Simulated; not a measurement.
# B_i (void) in ZnS (F-43m), charge +1, part 2 of 2

How does the lattice of ZnS (F-43m) respond to B_i (void) at charge +1, and which states lie at the filling edge? The model is a cell of 54 host atoms with 1 B put in.

Plane-wave PAW DFT, r2SCAN; relaxation and single points of a defect supercell at fixed charge in a uniform background.

So far: Set-up; Relaxing the atoms, r2SCAN.

### 2. Relaxing the atoms, r2SCAN (continued)

Level of this step: plane-wave PAW DFT, r2SCAN; relaxation of all atoms of a defect supercell at fixed charge in a uniform background; PAW set soft_1.

The steps of the relaxation:

```
step  energy less that of the first step (eV)  largest force component (eV/Å)
   1                                   0.0000                          0.7536
   2                                  -0.5505                          0.3839
   3                                  -0.7787                          0.2241
   4                                  -0.8146                          0.2358
   5                                  -0.9320                          0.2942
   6                                  -1.0105                          1.0457
   7                                  -1.1194                          0.2074
   8                                  -1.1884                          0.1555
   9                                  -1.1907                          0.4195
  10                                  -1.2108                          0.1809
  11                                  -1.2304                          0.1354
  12                                  -1.2414                          0.1042
  13                                  -1.2485                          0.1054
  14                                  -1.2557                          0.0330
  15                                  -1.2582                          0.0248
  16                                  -1.2591                          0.0236
  17                                  -1.2599                          0.0298
  18                                  -1.2603                          0.0467
  19                                  -1.2614                          0.0148
  20                                  -1.2614                          0.0148
```

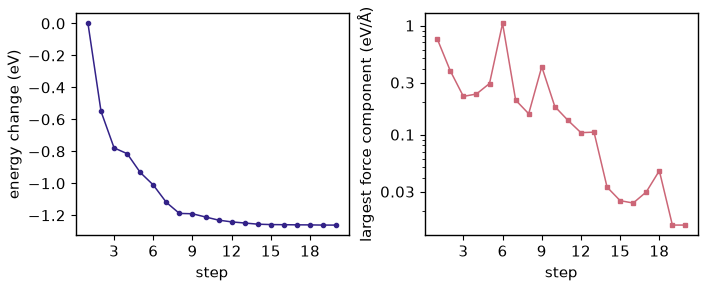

Energy and largest force along the relaxation.

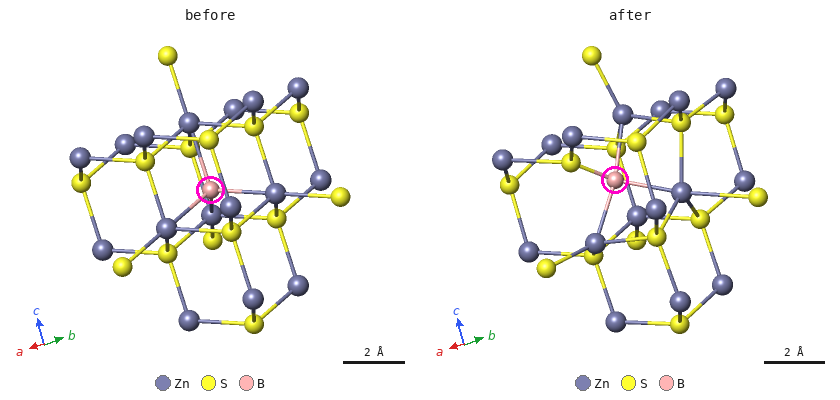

Before and after: the atoms that start within 5 Å of the centre. B55, which moves most, is ringed if it is among them.

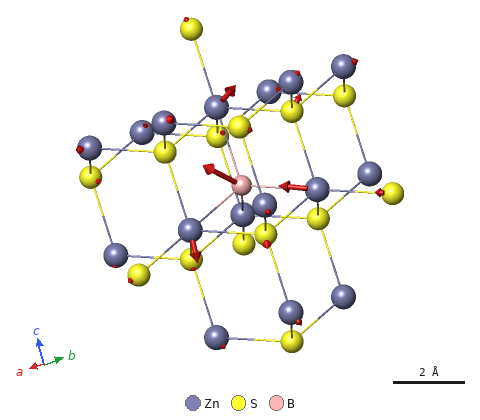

Displacements in the relaxation from the typed sites near the centre, exaggerated, the mean shift taken out; the longest in the cell stands for 0.96 Å.

The atoms that moved most (Å, from the sites as typed, ahead of the random displacement, the mean shift of all atoms taken out):

```
atom      dx      dy      dz  length
 B55   0.094   0.948   0.094   0.957
 Zn5  -0.336   0.427  -0.335   0.638
Zn13   0.324  -0.233  -0.305   0.502
Zn35  -0.304  -0.235   0.323   0.502
 S16  -0.069  -0.006   0.196   0.208
 S54   0.195  -0.005  -0.070   0.207
 S40  -0.114   0.129  -0.115   0.207
Zn31   0.140   0.031   0.140   0.201
```

The largest force component ends at 0.0148 eV/Å, within the tolerance of 0.02 eV/Å. The energy fell by 1.26 eV, counted from the randomly displaced start.

Neighbours of B55 at the end:

```
atom  distance (Å)
 S12         1.750
 Zn5         2.275
Zn35         2.357
Zn13         2.359
 S54         2.958
 S16         2.959
 S48         3.007
 S10         3.007
```

Among the atoms that came to bonding distance: S12–B55 1.75 Å (from 2.70).

### 3. Levels and charges at this geometry

Defect states can disperse in a cell of this size, so the energy is taken again at a 2×2×2 shifted mesh, on the relaxed structure. This run also reports how far each state near the gap is spread.

The sampling is now a 2×2×2 shifted mesh.

Input file qp1.point/input.yaml:

```yaml
crystal:
  checkpoint: "../qp1.relax.run"
  host: checkpoint
total_charge: 1
basis:
  ecutwfc: 500
  xc_grid: 2
hamiltonian:
  xc: r2scan
  pseudopotentials: { kind: paw, paw: { folder: soft_1 } }
kpoints:
  mp_grid: { grid: [2, 2, 2], shift: [0.5, 0.5, 0.5] }
scf:
  occupations: { method: fermi_dirac, width: 0.01 }
  max_iter: 100
output:
  forces: true
  eigenvalues: true
  charged_corrections:
    epsilon: 6.09
    static_epsilon: 9.21
    defect_position: [0.083333, 0.75, 0.75]
  eigenstates: { localisation: true }
  populations: true
  band_densities: [{ bands: [v1, v1] }, { bands: [c1, c1] }]
  write_density: true
  write_potential: true
  volumetric_format: npy
checkpoint:
  read: "../qp1.relax.run"
  write: "../qp1.point.run"
  compress: false
  write_wavefunctions: false
  write_every: 100000
```

Started as:

```bash
> dft run input.yaml --threads 4 --pin off --max-ram 15073MiB --backend cpu --events-out ev --progress --plain --runs-dir out
```

Numbers of over 12 decimals in the logs are rounded to 6 here.

The program printed:

```text
[...]
crystal.checkpoint: the structure is that of <dir>, a `relax` run, at its step 20: its result, under r2scan at a charge of 1 e; 55 atoms read, 0 with a starting moment; crystal.structure_sha256 for this input is
[...]
Crystal: 55 atoms, lattice volume = 1057.178 Å³
Basis set: ecut = 500 eV, 26813 PW (Γ), exchange–correlation on 180×180×180 points (8 copies of the dense FFT grid, shifted against one another)
Bands: 299, of which v1, the nominal top of the filled ones, is band 244 counted from 1 (243 counted from 0)
Symmetry: 1 space group operations
[...]
k-points: 4 of 8 (time reversal used)
[...]
SCF iter   9: F=-114461.786164 eV  HF=-114461.786164 eV  |F-HF|=1.34e-9  |Δ(HF+E_count)|=   3.85e-8  Δρ=1.66e-6  dr2=2.24e-8  dr2_τ=4.14e-10  ethr=2.05e-11  ⟨swp⟩=20.0  Hψ=12403  notcnv=0
SCF 1 converged in 9 iterations: F = -114461.786164 eV  dr2 = 2.24e-8
[...]
SCF converged after 9 iterations
Free energy (F): -114461.786164 eV
[...]
Internal energy: -114461.786164 eV  (E = F + TS)
E sigma→0 (E₀):  -114461.786164 eV
Fermi energy:    6.974269 eV
[...]
--- Forces (eV/Å), atoms counted from 1 ---
  atom   1  Zn     0.02463841     0.02474991     0.03232623
  atom   2  S      0.02110546    -0.03024976    -0.06501320
  [... 2 atoms left out ...]
  atom   5  Zn     0.01344835     0.03124704     0.00946552
  [... 4 atoms left out ...]
  atom  10  S     -0.08939037    -0.05745121    -0.04677352
  [... 1 atom left out ...]
  atom  12  S      0.04055647     0.20336194     0.04218667
  atom  13  Zn    -0.00168600     0.01376297     0.00402884
  [... 3 atoms left out ...]
  atom  17  Zn     0.03085503     0.06333738     0.03057903
  [... 17 atoms left out ...]
  atom  35  Zn     0.00220142     0.01423089     0.00092477
  [... 12 atoms left out ...]
  atom  48  S     -0.04594731    -0.05606901    -0.08817661
  [... 3 atoms left out ...]
  atom  52  S     -0.02197048    -0.04953029    -0.02216604
  [... 1 atom left out ...]
  atom  54  S      0.02640895    -0.05491973     0.07821428
  atom  55  B     -0.02622372    -0.07107506    -0.02863011
  max |Σ_I F_I| component: 5.23e-4 eV/Å
--- Charged-cell corrections in eV (Makov–Payne, q = +1.000 e, ε = 6.090 of the electrons, 9.210 with the ions) ---
[...]
E_corr1          = +0.335193  (monopole, q²α_M/2εL)
  F Makov-Payne    = n/a  (the rows are of the electrons' constant alone; dft place-levels tells what screens the charge)
[...]
--- Band table (eV) ---
[...]
[... further k-points left out ...]
--- Löwdin populations: 55 sites ---
  site symbol       q [e]
     0     Zn     10.6665
     1      S      7.1146
  [... 2 atoms left out ...]
     4     Zn     10.6291
  [... 4 atoms left out ...]
     9      S      7.0462
  [... 1 atom left out ...]
    11      S      6.3000
    12     Zn     10.6534
  [... 3 atoms left out ...]
    16     Zn     10.6627
  [... 17 atoms left out ...]
    34     Zn     10.6533
  [... 12 atoms left out ...]
    47      S      7.0462
  [... 3 atoms left out ...]
    51      S      7.1102
  [... 1 atom left out ...]
    53      S      7.0407
    54      B      3.7720
  spilling = 0.010444 (of n_electrons = 488.000000)
--- Band densities, each state counted as filled ---
  window                                       electrons  max residual (eV)  cut levels
  bands: [v1, v1]                               2.000000             2.9e-9           0
  bands: [c1, c1]                               2.000000             2.0e-4           0
```

It took 8.4 min on 4 threads of AMD EPYC 7571, shared host; peak memory 7.2 GiB.

Under r2SCAN at a 2×2×2 shifted mesh the largest force component on this structure is 0.20 eV/Å, so it isn't at rest in these settings.

From eigenstates.tsv, first k-point; energies on the run's zero. The participation number counts the atoms that a state is spread over, of 55; bands count from 0.

```
spin  band  energy (eV)  occupation  participation  largest share on  share
both   238        5.120        2.00           33.3               S40   0.08
both   239        5.188        2.00           41.1               S40   0.04
both   240        5.211        2.00           28.2               S40   0.13
both   241        5.600        2.00           38.3               S40   0.05
both   242        5.607        2.00           39.2               S20   0.04
both   243        5.793        2.00            8.0               B55   0.30
both   244        7.922        0.00            6.0               B55   0.32
both   245        8.037        0.00            4.5               B55   0.45
both   246        8.886        0.00           52.5              Zn31   0.03
both   247        9.488        0.00           33.1              Zn13   0.08
both   248        9.659        0.00           43.1              Zn23   0.04
```

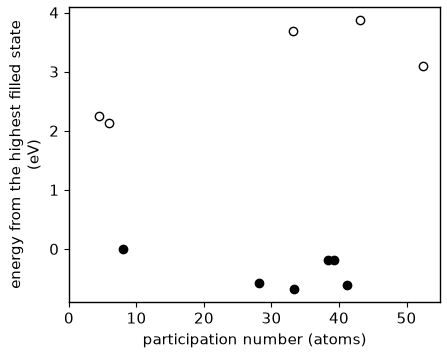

States next to the filling edge at the first k-point: energy against spread. Filled marks are occupied, open marks empty.

Under r2SCAN at the first k-point of a 2×2×2 shifted mesh, the highest filled state is spread over 8 of 55 atoms, and the lowest empty one, 2.13 eV above it, is spread over 6 of 55 atoms.

Löwdin populations of the atoms near the centre, and their excess over far atoms of the same element, which can also hold differences between inequivalent host sites (the log counts sites from 0):

```
atom  distance from the centre (Å)  electrons  excess
 B55                          0.95      3.772       -
 Zn5                          1.71     10.629  -0.043
Zn17                          2.38     10.663  -0.009
Zn13                          2.59     10.653  -0.019
Zn35                          2.60     10.653  -0.019
 S12                          2.69      6.300  -0.820
 S52                          2.70      7.110  -0.009
 S48                          2.74      7.046  -0.073
```

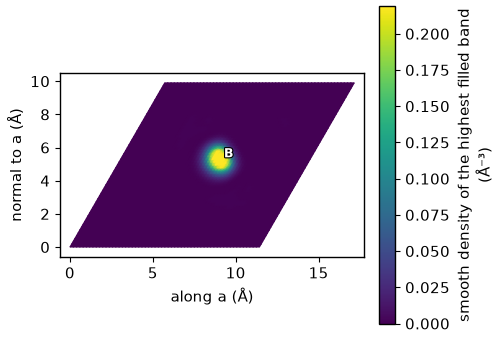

Smooth density of the highest filled band in the ac plane at fractional y = 0.750, through the centre, with atoms of B within 0.45 Å of it.

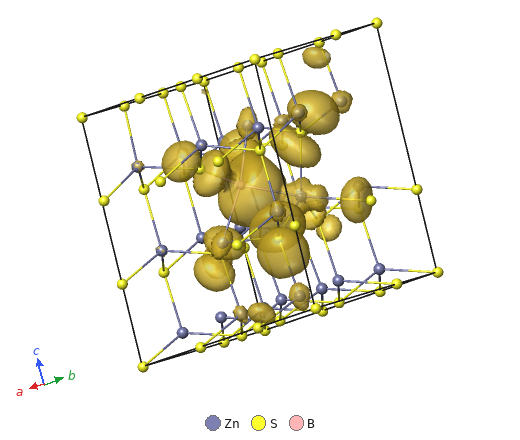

Surface of smooth density of the highest filled band = 0.0084 Å⁻³, which holds about 70 % of the integral of its size. Bonds to atoms that aren't drawn are left out.

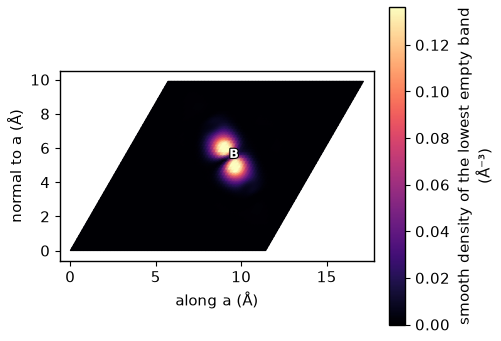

Smooth density of the lowest empty band in the ac plane at fractional y = 0.750, through the centre, with atoms of B within 0.45 Å of it.

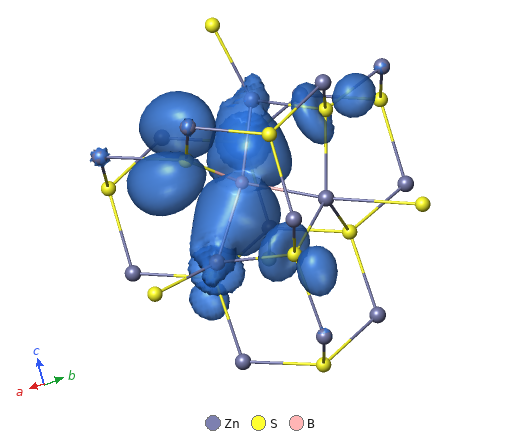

Surface of smooth density of the lowest empty band = 0.012 Å⁻³, which holds about 70 % of the integral of its size. Atoms within 5.5 Å of the centre are drawn.

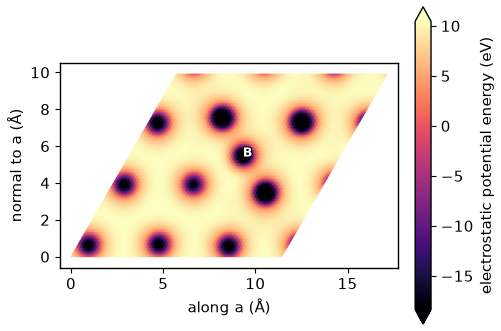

Electrostatic potential energy in the ac plane at fractional y = 0.750, through the centre, with atoms of B within 0.45 Å of it. With pseudopotentials it is smooth inside the atoms' cores, unlike the true potential.

From the caveats of place-levels on the r2SCAN run of this state at a 2×2×2 shifted mesh, each cut to its opening words:

- charge +1: its alignment with the host at atomic sites is doubtful: the mean over the far sites moves by +0.0637 eV from their farther parts to their nearer, more than [...]
- charge +1: the far atoms show a dipole or second moment of the defect's charge, for which the correction takes or leaves out 0.206 eV: further moments aren't read, and [...]

### 4. Outcome

| Item | Value |
| --- | --- |
| charge | +1 |
| total moment | none, the run has no spin polarisation |
| energy gained in the first finished relaxation of this state as set up | 1.26 eV, from the start as set up |
| largest displacement from the places given at the start | 0.96 Å |
| neighbours of B55 | S 1.75, Zn 2.27, Zn 2.36, Zn 2.36, S 2.96, S 2.96, S 3.01, S 3.01 Å |
| highest filled state at the first k-point | spread over 8 of 55 atoms |
| lowest empty state at the first k-point | 2.13 eV above it, spread over 6 of 55 atoms |

What this shows: At charge +1 the cell relaxes by 1.26 eV from its start (a figure that depends in part on that start) in its first finished relaxation; after the last one (r2SCAN) atoms stand up to 0.96 Å from the places given at the start; at the first k-point the highest filled state is spread over 8 of 55 atoms and the lowest empty one lies 2.13 eV above it. place-levels (r2SCAN) holds charge +1 at 0 μB, and puts (+2/+1) at 1.55 eV (no change of the lowest state) and (+1/0) at 1.12 eV (no change of the lowest state) above the valence top, with a gap of 2.70 eV. The energy fell by 1.261 eV from the randomly displaced start; against the sites as typed, B55 ends farthest off, by 0.96 Å, once the mean shift is taken out. B55 ends 0.95 Å from where it was put, so the defect's name tells the start alone. Against a neutral run at the same places, place-levels reads the difference in charge as narrow (1.07 Å where it is widest against the cell, wide from 1.62 Å); the carrier so read can be that of either run. Limits: r2SCAN makes the gap too small and tends to spread out bound carriers; force components of up to 0.20 eV/Å remain in a run at the final settings.

[Logs are printed without paths, hosts, clocks, repeated set-up lines and the standing remarks that a program may print on its own settings, such as how far it seeks lower states.]

[Hosts, paths, dates, database ids (printed as entryN), source tags and the programs' standing remarks are cut or masked in the printed files.]

[A defect's name tells the site on which it was built; relaxed atoms can leave that site.]

[For some hosts the program warned that the k-mesh of the response run may be too coarse for force constants and the static dielectric constant; such warnings are not shown here.]
